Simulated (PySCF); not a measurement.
# CHSe (SMILES [CH]=[Se]): UB2PLYP/STO-3G

What is the vertical ionisation energy of CHSe at UB2PLYP/STO-3G? Input form: a Python script.

The results are computed with PySCF 2.14.0.

16 further runs of the same task are left out: 6 that didn't finish, 10 set aside as unsound or not needed.

## 1. Starting point

The species is CHSe (3 atoms), meant as a doublet with charge 0. SMILES: `[CH]=[Se]`. Geometry: a GFN2-xTB relaxation, a rough one for these elements and not checked as a minimum.

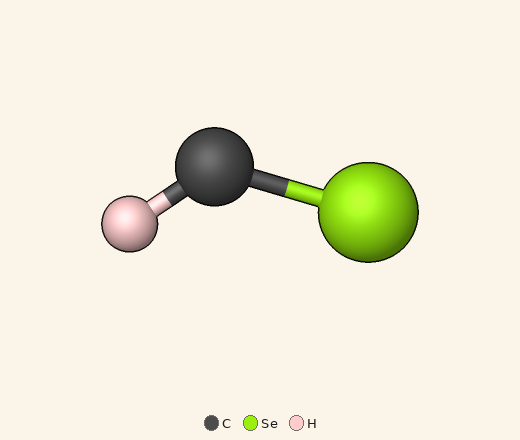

Viewed from a chosen angle; carbon dark grey, selenium green, hydrogen pink.

## 2. The energy at UB2PLYP/STO-3G

job.py

```python
from pyscf import gto, dft, mp

system = gto.M(
    atom='''
C     -0.683571     0.332667    -0.332535
Se     1.984571     1.194269     1.217097
H     -1.301001    -1.526937    -0.884562
''',
    verbose=4,
    spin=1,
    basis='sto-3g',
    unit='bohr',
    charge=0,
    max_memory=1860,
)

mf = dft.UKS(system, xc='0.53*HF + 0.47*B88, 0.73*LYP')
mf.grids.level = 5
mf.conv_tol = 1e-10
mf.kernel()
if not mf.converged:
    mf = mf.newton().run(mf.mo_coeff, mf.mo_occ)

pt = mp.MP2(mf, frozen=10).run()
energy = mf.e_tot + 0.27 * pt.e_corr
print('PT2 part  %.8f' % (0.27 * pt.e_corr))
print('Final energy', energy)
```

Started as:

```bash
OMP_NUM_THREADS=1 python job.py
```

Output:

```text
PySCF version 2.14.0

[INPUT] num. atoms = 3
[INPUT] num. electrons = 41
[INPUT] charge = 0
[INPUT] spin (= nelec alpha-beta = 2S) = 1
[INPUT] symmetry False subgroup None
[INPUT] Mole.unit = bohr
[INPUT] Symbol           X                Y                Z      unit          X                Y                Z       unit  Magmom
[INPUT]  1 C     -0.361730195246   0.176039795225  -0.175969943833 AA   -0.683571000000   0.332667000000  -0.332535000000 Bohr   0.0
[INPUT]  2 Se     1.050189746653   0.631979938508   0.644059995879 AA    1.984571000000   1.194269000000   1.217097000000 Bohr   0.0
[INPUT]  3 H     -0.688460080584  -0.808020262911  -0.468090052046 AA   -1.301001000000  -1.526937000000  -0.884562000000 Bohr   0.0

nuclear repulsion = 73.7761252985409
number of shells = 12
number of NR pGTOs = 72
number of NR cGTOs = 24
basis = sto-3g
ecp = {}

******** <class 'pyscf.dft.uks.UKS'> ********
method = UKS
initial guess = minao
damping factor = 0
level_shift factor = 0
DIIS = <class 'pyscf.scf.diis.CDIIS'>
diis_start_cycle = 1
diis_space = 8
diis_damp = 0
SCF conv_tol = 1e-10
SCF conv_tol_grad = None
SCF max_cycles = 50
direct_scf = True
direct_scf_tol = 1e-13
number electrons alpha = 21  beta = 20
XC library pyscf.dft.libxc version 7.0.0
    S. Lehtola, C. Steigemann, M. J.T. Oliveira, and M. A.L. Marques.,  SoftwareX 7, 1–5 (2018)
XC functionals = 0.53*HF + 0.47*B88, 0.73*LYP
    A. D. Becke.,  Phys. Rev. A 38, 3098 (1988)
    C. Lee, W. Yang, and R. G. Parr.,  Phys. Rev. B 37, 785 (1988)
    B. Miehlich, A. Savin, H. Stoll, and H. Preuss.,  Chem. Phys. Lett. 157, 200 (1989)
radial grids:
    Treutler-Ahlrichs [JCP 102, 346 (1995); DOI:10.1063/1.469408] (M4) radial grids

becke partition: Becke, JCP 88, 2547 (1988); DOI:10.1063/1.454033
pruning grids: <function nwchem_prune>
grids dens level: 5
symmetrized grids: False
atomic radii adjust function: <function treutler_atomic_radii_adjust>
small_rho_cutoff = 0
Set gradient conv threshold to 1e-05
tot grids = 111256
init E= -2409.46939903338
[... the frontier-level lines of each cycle are left out ...]


cycle= 1 E= -2412.41516439897  delta_E= -2.95  |g|= 0.403  |ddm|= 1.76
cycle= 2 E= -2412.07667634699  delta_E= 0.338  |g|= 0.796  |ddm|= 1.75
cycle= 3 E= -2412.57545496911  delta_E= -0.499  |g|= 0.0194  |ddm|= 1.13
cycle= 4 E= -2412.57637877512  delta_E= -0.000924  |g|= 0.0109  |ddm|= 0.0755
cycle= 5 E= -2412.57685533356  delta_E= -0.000477  |g|= 0.00668  |ddm|= 0.0533
cycle= 6 E= -2412.57731395385  delta_E= -0.000459  |g|= 0.00536  |ddm|= 0.0665
cycle= 7 E= -2412.5777297734  delta_E= -0.000416  |g|= 0.00424  |ddm|= 0.0733
cycle= 8 E= -2412.57824902665  delta_E= -0.000519  |g|= 0.00359  |ddm|= 0.207
cycle= 9 E= -2412.57825859487  delta_E= -9.57e-06  |g|= 0.000645  |ddm|= 0.0321
cycle= 10 E= -2412.57826346398  delta_E= -4.87e-06  |g|= 7.35e-05  |ddm|= 0.0166
cycle= 11 E= -2412.57826344858  delta_E= 1.54e-08  |g|= 9.25e-05  |ddm|= 0.00169
cycle= 12 E= -2412.57826348852  delta_E= -3.99e-08  |g|= 5.07e-06  |ddm|= 0.00153
cycle= 13 E= -2412.57826348888  delta_E= -3.55e-10  |g|= 1.11e-06  |ddm|= 0.000166
cycle= 14 E= -2412.57826348889  delta_E= -9.55e-12  |g|= 1e-07  |ddm|= 2.5e-05
Extra cycle  E= -2412.57826348889  delta_E= -9.09e-13  |g|= 5.48e-08  |ddm|= 3.46e-07
converged SCF energy = -2412.57826348889  <S^2> = 0.87137751  2S+1 = 2.1179023

******** <class 'pyscf.mp.ump2.UMP2'> ********
nocc = (np.int64(11), np.int64(10)), nmo = (14, 14)
frozen orbitals 10
E(UMP2) = -2412.69767405697  E_corr = -0.119410568078161
E(SCS-UMP2) = -2412.69845102755  E_corr = -0.12018753866666
E_corr(same-spin) = -0.0266597804159224
E_corr(oppo-spin) = -0.0927507876622385
PT2 part  -0.03224085
Final energy -2412.6105043422685
```

It took 7.2 s on 1 thread of Arm Neoverse V1, shared host; peak memory 0.21 GiB.

## 3. The singlet cation

job.py

```python
from pyscf import gto, dft, mp

mol = gto.M(
    atom='''
C     -0.683571     0.332667    -0.332535
Se     1.984571     1.194269     1.217097
H     -1.301001    -1.526937    -0.884562
''',
    max_memory=1860,
    verbose=3,
    unit='bohr',
    basis='sto-3g',
    charge=1,
)

myscf = dft.RKS(mol, xc='0.53*HF + 0.47*B88, 0.73*LYP')
myscf.grids.level = 5
myscf.conv_tol = 1e-10
myscf.kernel()
if not myscf.converged:
    myscf = myscf.newton().run(myscf.mo_coeff, myscf.mo_occ)

pt = mp.MP2(myscf, frozen=10).run()
e_final = myscf.e_tot + 0.27 * pt.e_corr
print('PT2 part  %.8f' % (0.27 * pt.e_corr))
print('E(%s) = %.9f' % ('B2PLYP', e_final))
```

Started as:

```bash
OMP_NUM_THREADS=1 python job.py
```

Output:

```text
converged SCF energy = -2412.32923189685
E(RMP2) = -2412.5742722799  E_corr = -0.24504038304436
E(SCS-RMP2) = -2412.57147948997  E_corr = -0.242247593115442
PT2 part  -0.06616090
E(B2PLYP) = -2412.395392800
```

Run time: 3.3 s. Hardware: 1 thread of Arm Neoverse V1, shared host; peak memory 0.2 GiB.

## 4. Results

Level: UB2PLYP/STO-3G, 10 core orbitals frozen.

```
                                                              quantity           value
                                            doublet CHSe: total energy  -2412.61050 Eh
                                doublet CHSe: dipole moment (SCF part)          1.06 D
doublet CHSe: HOMO energy (SCF part's orbitals) (highest over α and β)        -4.41 eV
 doublet CHSe: LUMO energy (SCF part's orbitals) (lowest over α and β)         1.67 eV
                                                    doublet CHSe: ⟨S²⟩           0.871
                                          singlet cation: total energy  -2412.39539 Eh
                     singlet cation: HOMO energy (SCF part's orbitals)       -16.52 eV
                     singlet cation: LUMO energy (SCF part's orbitals)        -8.54 eV
                   singlet cation: HOMO–LUMO gap (SCF part's orbitals)         7.97 eV
                    vertical ionisation energy (to the singlet cation)        5.853 eV
```

What this shows: The vertical ionisation energy comes to 5.85 eV (565 kJ/mol). Only the singlet of the ionised species was computed; a triplet could lie lower. In a minimal basis such a difference can be off by several eV, whatever the method. ⟨S²⟩ (doublet CHSe) is 0.87 where a pure doublet has 0.75: the reference is spin-contaminated. Mulliken charges (singlet cation) run from +0.01 on C1 to +0.75 on Se2.
